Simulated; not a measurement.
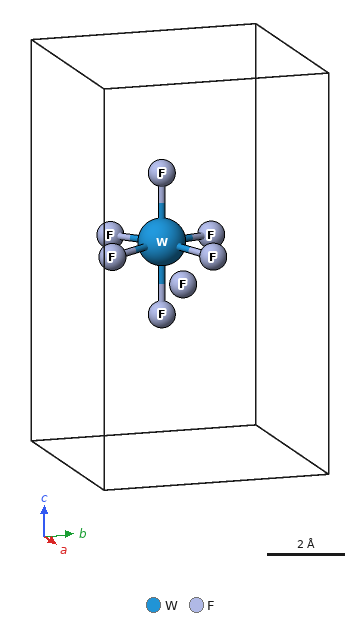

The structure as given in the input (ball-and-stick view of the cell of the calculation, with the vacuum cut short, seen slightly off an axis; bonded neighbours outside the cell are drawn too). An atom can appear more than once, as a periodic image. Near neighbours in the periodic cell (some may lie outside the picture): W has 6 F at 1.85 to 1.95 Å; F has 1 W at 1.85 to 1.95 Å.

## WF₆: single-point calculation

System: WF₆ (molecule in a box, 7 atoms in the cell).
Method: DFT PBE+D3(BJ), scalar-relativistic, plane waves, PAW, no spin polarisation.

The structure derives from an entry of the Crystallography Open Database. It belongs to a series of runs on one base structure; here: the molecular layer at its places in the relaxed adsorbed structure. Figures and captions count atoms from 1; the log counts them from 0 in places.

## Input file
```yaml
crystal:
  lattice:
    - [6.2014901195, 0.0, 0.0]
    - [0.0, 6.2014901195, 0.0]
    - [0.0, 0.0, 26.085115717]
  atoms:
    - { symbol: W, position: [0.25, 0.5, 0.6322325048] }
    - { symbol: F, position: [0.25, 0.5, 0.7033270373] }
    - { symbol: F, position: [0.25, 0.5, 0.5572978729] }
    - { symbol: F, position: [0.3909333952, 0.2344060873, 0.6281211217] }
    - { symbol: F, position: [0.1090666048, 0.7655939127, 0.6281211217] }
    - { symbol: F, position: [0.5152501302, 0.6430451696, 0.628088126] }
    - { symbol: F, position: [-0.0152501302, 0.3569548304, 0.628088126] }
basis:
  ecutwfc: 420
kpoints:
  mp_grid: { grid: [3, 3, 1] }
hamiltonian:
  xc: pbe
  dispersion: d3bj
scf:
  occupations: { method: gaussian, width: 0.1 }
output:
  forces: true
  eigenvalues: true
  write_density: true
  volumetric_format: npy
efield:
  axis: 3
  dipole_correction: true
  ramp_width: 0.04
```

Machine: 4 threads of Intel Xeon (Sapphire Rapids), 32 GiB of memory available, shared host.

Launched with:
```bash
dft run input.yaml --threads 4 --pin off --max-ram 10240MiB --backend cpu --events-out ev --progress --plain --runs-dir out
```

## The program's output
```
Engine: dft, x86_64-unknown-linux-gnu
Pseudopotentials: kind: paw
Pseudopotential: W, paw, valence charge 14, recommended cutoff 420 eV (normal), W.paw
Pseudopotential: F, paw, valence charge 7, recommended cutoff 420 eV (normal), F.paw
Functional definition: PBE
  parameter kappa = 0.804
  parameter beta = 0.06672455060314922
  exchange = pbe_x(kappa = kappa, mu = beta*pi^2/3)
  correlation = pbe_c(beta = beta)
Crystal: 7 atoms, lattice volume = 1003.194 Å³
Basis set: ecut = 420 eV, 19667 PW (Γ), exchange–correlation on 90×90×360 points (8 copies of the dense FFT grid, shifted against one another)
Bands: 35, of which v1, the nominal top of the filled ones, is band 28 counted from 1 (27 counted from 0)
Symmetry: 2 space group operations
Space group: P2 (ITA 3), of the structure as read, at distance tolerance 1.0e-4 Å
k-points: 5 of 9
Non-local potential: W, projectors of the file, l = 0: 3, l = 1: 2, l = 2: 2, l = 3: 1
Non-local potential: F, projectors of the file, l = 0: 2, l = 1: 2, l = 2: 1
PAW form: soft (Blöchl's): semilocal exchange-correlation on the pseudo side does not see the compensation charge
PAW one-centre angular grid: W, 590 points (default); XC on 64 Gauss nodes
PAW one-centre angular grid: F, 110 points (default); XC on 64 Gauss nodes
Initial density: superposition of atomic densities (neutral atoms: chi_scale 0, normalization atom), corrected by the library's trained network
Initial wavefunctions: pseudopotential atomic-orbital guess
Functional: x = pbe(κ = 0.804, μ = 0.2195149727645171), c = pbe(β = 0.06672455060314922)
SCF iter   1: F=—  HF=-15237.382468 eV  |F-HF|=—  |Δ(HF+E_count)|=         —  Δρ=1.02e-3  dr2=2.89e-2  ethr=1.77e-3  p=0.197 e·Å  D=3.56e-2 V/Å  ΔV_dip=-0.93 eV  dr2_dipole=1.40e-5  V_vac-E_F(+/−)=7.27/8.20 eV  ⟨swp⟩=6.6  Hψ=755  notcnv=0
efield: sawtooth ramp at fractional position 0.1103 (placed from the atoms, in the widest stretch of the axis that holds none; the zero of the levels goes with the place), width 0.0400; the density the first Hamiltonian is built on has a dipole p = 0.197 e·Å; the dipole correction subtracts the counter field D = 3.56e-2 V/Å, which shifts the + side's vacuum level by -0.93 eV against the − side's; the planar-averaged density in the ramp window peaks in size at 8.8e-7 e/Å³
preconditioner: auto → Resta (q_TF=auto, 1.687 Å⁻¹)  ε∞=1.3  [insulator: Δε(μ)=4.548 eV  Ē_g=13.873 eV  σ=0.100 eV  W_gap=1.00  n_scr=86 (ndim 8)  ℏωp=8.1 eV  f_vac=0.868  D(μ)=0.00/eV (n_scr^D=0)  ε∞_Penn≈1.3  vacuum switching on, ρ_ref=1.4e-2 e/Å³]
SCF iter   2: F=—  HF=-15237.389096 eV  |F-HF|=—  |Δ(HF+E_count)|=   6.63e-3  Δρ=1.35e-3  dr2=2.25e-2  ethr=5.17e-5  p=0.202 e·Å  D=3.65e-2 V/Å  ΔV_dip=-0.95 eV  dr2_dipole=3.46e-5  V_vac-E_F(+/−)=7.42/8.37 eV  ⟨swp⟩=2.0  Hψ=328  notcnv=0  defer=5
SCF iter   3: F=—  HF=-15237.386034 eV  |F-HF|=—  |Δ(HF+E_count)|=   3.06e-3  Δρ=3.49e-4  dr2=1.72e-3  ethr=4.01e-5  p=0.198 e·Å  D=3.56e-2 V/Å  ΔV_dip=-0.93 eV  dr2_dipole=3.24e-6  V_vac-E_F(+/−)=7.43/8.36 eV  ⟨swp⟩=2.4  Hψ=278  notcnv=0  defer=5
SCF iter   4: F=—  HF=-15237.388192 eV  |F-HF|=—  |Δ(HF+E_count)|=   2.16e-3  Δρ=1.79e-4  dr2=3.32e-4  ethr=3.08e-6  p=0.199 e·Å  D=3.59e-2 V/Å  ΔV_dip=-0.94 eV  dr2_dipole=4.25e-6  V_vac-E_F(+/−)=7.47/8.40 eV  ⟨swp⟩=2.0  Hψ=267  notcnv=0  defer=5
SCF iter   5: F=—  HF=-15237.388939 eV  |F-HF|=—  |Δ(HF+E_count)|=   7.47e-4  Δρ=1.58e-4  dr2=2.35e-4  ethr=5.93e-7  p=0.196 e·Å  D=3.53e-2 V/Å  ΔV_dip=-0.92 eV  dr2_dipole=6.84e-6  V_vac-E_F(+/−)=7.50/8.42 eV  ⟨swp⟩=2.0  Hψ=305  notcnv=0  defer=5
SCF iter   6: F=—  HF=-15237.389045 eV  |F-HF|=—  |Δ(HF+E_count)|=   1.06e-4  Δρ=1.79e-5  dr2=1.48e-6  ethr=4.20e-7  p=0.197 e·Å  D=3.56e-2 V/Å  ΔV_dip=-0.93 eV  dr2_dipole=1.40e-8  V_vac-E_F(+/−)=7.50/8.43 eV  ⟨swp⟩=2.0  Hψ=215  notcnv=0  defer=5
SCF iter   7: F=—  HF=-15237.389298 eV  |F-HF|=—  |Δ(HF+E_count)|=   2.53e-4  Δρ=1.22e-5  dr2=9.90e-7  ethr=2.64e-9  p=0.198 e·Å  D=3.56e-2 V/Å  ΔV_dip=-0.93 eV  dr2_dipole=2.55e-9  V_vac-E_F(+/−)=7.50/8.43 eV  ⟨swp⟩=3.0  Hψ=320  notcnv=0  defer=5
SCF iter   8: F=—  HF=-15237.389298 eV  |F-HF|=—  |Δ(HF+E_count)|=   1.25e-7  Δρ=4.32e-6  dr2=1.32e-7  ethr=1.77e-9  p=0.198 e·Å  D=3.56e-2 V/Å  ΔV_dip=-0.93 eV  dr2_dipole=6.45e-11  V_vac-E_F(+/−)=7.50/8.43 eV  ⟨swp⟩=2.0  Hψ=255  notcnv=0  defer=5
SCF iter   9: F=-15237.389298 eV  HF=-15237.389298 eV  |F-HF|=2.13e-8  |Δ(HF+E_count)|=   7.60e-8  Δρ=1.71e-6  dr2=6.38e-9  ethr=1.79e-10  p=0.198 e·Å  D=3.56e-2 V/Å  ΔV_dip=-0.93 eV  dr2_dipole=1.15e-11  V_vac-E_F(+/−)=7.50/8.43 eV  ⟨swp⟩=15.4  Hψ=758  notcnv=0
SCF 1 converged in 9 iterations: F = -15237.389298 eV  dr2 = 6.38e-9
  greatest PAW one-centre occupation: 1.000 electrons in one spin orbital (limit 2), on the W atom at site 0 (counted from 0), in its partial waves of l = 0
SCF converged after 9 iterations
Free energy (F): -15237.389298 eV
Harris-Foulkes:  -15237.389298 eV  (|F-HF|=2.13e-8)
Internal energy: -15237.389298 eV  (E = F + TS)
E sigma→0 (E₀):  -15237.389298 eV
Fermi energy:    -6.911147 eV
Dipole field:    D = 0.035624 V/Å  (p = 0.197502 e·Å, saw-weighted, corrected)
Work function:   Φ+ = 7.4972 eV   Φ− = 8.4265 eV
Levels:          The Fermi level and band energies are counted from a zero that moves with the ramp; work functions are not
--- Per-component energies (eV) ---
  E_band       = -1202.864528
  E_kinetic    = 1668.931927
  E_local      = -32411.365356  (includes V_loc(G=0)·N_el)
  E_nonlocal   = 434.544850
  E_hartree    = 15231.248695
  E_xc         = -738.205945
  E_vxc        = -842.191189  (∫ρ·V_xc dr)
  E_paw        = -9760.818060  (= ΣΔE_a)
  E_vpaw       = -515.334923  (= ΣTr[D̂ρ^β])
  E_aug_tail   = 0.012286  (compensation charges beyond the density's cutoff)
  E_efield     = 0.003518  (sawtooth field / dipole correction)
  E_vefield    = 0.039503  (∫n·V_field dr)
  E_ewald      = 10338.450014
  E_disp       = -0.191228  (pairwise vdW)
  E_smearing   = -0.000000  (= −TS)
  E_closure    = -0.000000  (closes the sum)
  Σ components = -15237.389298   (vs F -15237.389298, Δ=0.00e0)
--- Forces (eV/Å), atoms counted from 1 ---
  atom   1  W      0.00000000     0.00000000    -3.29614356
  atom   2  F      0.00000000     0.00000000    -0.25235329
  atom   3  F      0.00000000     0.00000000     2.24298119
  atom   4  F     -0.22322146     0.49188547     0.32217054
  atom   5  F      0.22322146    -0.49188547     0.32217054
  atom   6  F     -0.55372543    -0.34547079     0.33059289
  atom   7  F      0.55372543     0.34547079     0.33059289
  max |Σ_I F_I| component: 1.12e-5 eV/Å
--- Band table (eV; the first three rows and the last of 5) ---
  k-point 0: bands = ["-83.2874", "-47.5182", "-47.5071", "-47.4526", "-30.1400", "-29.9555", "-29.8423", "-29.1244", "-29.0989", "-28.3540", "-13.3064", "-13.2440", "-12.5840", "-12.5499", "-12.4915", "-12.4661", "-11.0009", "-10.9913", "-10.9086", "-10.3956", "-10.3818", "-10.2812", "-10.2225", "-10.1918", "-10.0279", "-9.7690", "-9.1455", "-9.1403", "-4.6759", "-4.6718", "-4.6584", "-0.6200", "-0.1901", "0.2867", "0.6001"]
  k-point 1: bands = ["-83.2874", "-47.5182", "-47.5071", "-47.4526", "-30.1382", "-29.9488", "-29.8420", "-29.1354", "-29.0983", "-28.3540", "-13.3024", "-13.2364", "-12.5855", "-12.5045", "-12.4916", "-12.4650", "-11.0207", "-10.9670", "-10.8932", "-10.4167", "-10.3834", "-10.3401", "-10.2794", "-10.2050", "-10.0212", "-9.7361", "-9.1489", "-9.1413", "-4.6752", "-4.6652", "-4.6401", "-0.1605", "-0.1088", "0.2665", "1.0268"]
  k-point 2: bands = ["-83.2874", "-47.5182", "-47.5071", "-47.4526", "-30.1385", "-29.9517", "-29.8391", "-29.1245", "-29.1087", "-28.3540", "-13.3087", "-13.2311", "-12.5702", "-12.5116", "-12.4911", "-12.4757", "-11.0210", "-10.9625", "-10.8945", "-10.4065", "-10.3893", "-10.3191", "-10.2792", "-10.2321", "-10.0206", "-9.7352", "-9.1485", "-9.1416", "-4.6821", "-4.6577", "-4.6421", "-0.1637", "-0.0902", "0.2557", "1.0265"]
  k-point 4: bands = ["-83.2874", "-47.5182", "-47.5072", "-47.4526", "-30.1367", "-29.9446", "-29.8392", "-29.1348", "-29.1087", "-28.3540", "-13.3100", "-13.2244", "-12.5213", "-12.5086", "-12.4957", "-12.4752", "-10.9885", "-10.9837", "-10.8794", "-10.4125", "-10.3944", "-10.3583", "-10.3308", "-10.2781", "-10.0141", "-9.7049", "-9.1497", "-9.1444", "-4.6802", "-4.6639", "-4.6111", "-0.1112", "0.0552", "0.4916", "1.4677"]
```

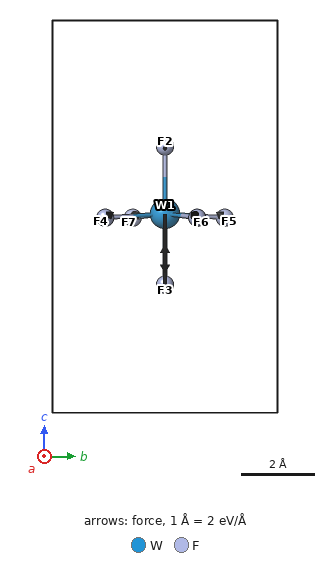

Forces on the atoms as black arrows (ball-and-stick view of the cell of the calculation, with the vacuum cut short, along the a axis; atoms are numbered from 1 in the order of the input). The largest act on W1 (3.30 eV/Å); F3 (2.24 eV/Å). The geometry is not a stationary point of this energy.

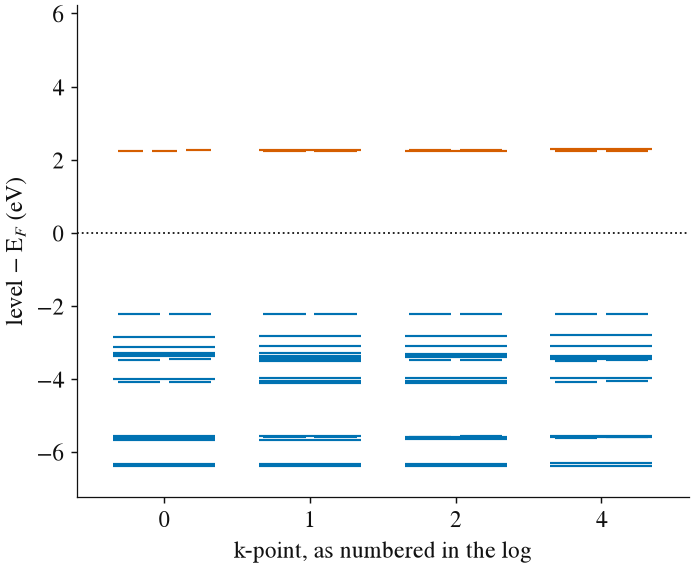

Kohn–Sham levels near the Fermi level (dotted) at the few k-points that the log prints; levels within 0.02 eV of each other stand side by side. Among these points the highest filled and lowest empty levels are 4.46 eV apart, which is the gap on the mesh.

## Key numbers

- outcome: converged
- electrons treated: 56
- free energy: −15237.3893 eV
- Fermi energy: −6.911 eV
- gap on the k-point mesh: 4.46 eV
- largest force (length of the vector): 3.296 eV/Å
- wall time: 5 s (CPU time 19 s)
- peak memory: 1.2 GiB

Spin–orbit coupling is left out, which matters for W.
